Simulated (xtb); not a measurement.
System: ScSi₂, space group P6/mmm (No. 191).

Starting cell:
```
CELL_PARAMETERS angstrom
3.66000 0.00000 0.00000
-1.83000 3.16965 0.00000
0.00000 0.00000 3.87000
ATOMIC_POSITIONS crystal
Sc 0.00000 0.00000 0.00000
Si 0.66667 0.33333 0.50000
Si 0.33333 0.66667 0.50000
```

Computed with xtb 6.7.1: interatomic potential or force field; energies at scaled volumes of the given cell, shape and fractions fixed, counted from the fit's minimum, third-order Birch-Murnaghan fit.

- method: GFN-FF
- potentials: GFN FF

What does the calculation give for the energy against volume? The volume takes the values 14.07, 14.37, 14.67, 14.97, 15.26, 15.56, 15.86 Å³/atom.

A third-order Birch–Murnaghan fit gives V0 = 14.08 Å³/atom, B0 = 111 GPa and B′ = 4.6. The energy rises from 0.02 meV/atom at volume 14.07 Å³/atom to 62.68 meV/atom at 15.86 Å³/atom.

```
volume (Å³/atom)  energy (meV/atom)
           14.07               0.02
           14.37               1.87
           14.67               7.91
           14.97              17.20
           15.26              29.70
           15.56              44.97
           15.86              62.68
```

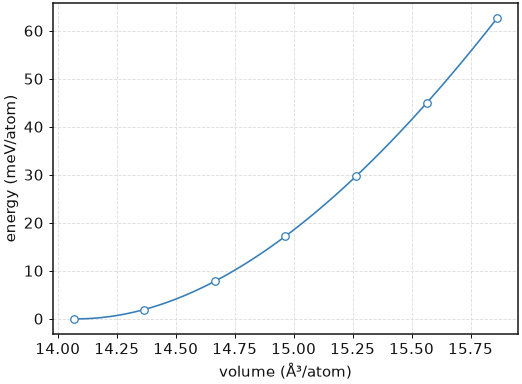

Limits of the calculation: the fit and the printed pressures don't fully agree, or the minimum lies near the end of the range; periodic GFN-FF energy per atom depends on the supercell; shape and atomic fractions are frozen while scaling, which makes layered, chain and framework solids too stiff.

A run of the xtb calculation behind this took 0.37 s of wall time on one thread of Arm Neoverse N1. The command was `xtb POSCAR --gfnff --grad`. The host was shared with other jobs, which can slow a run.
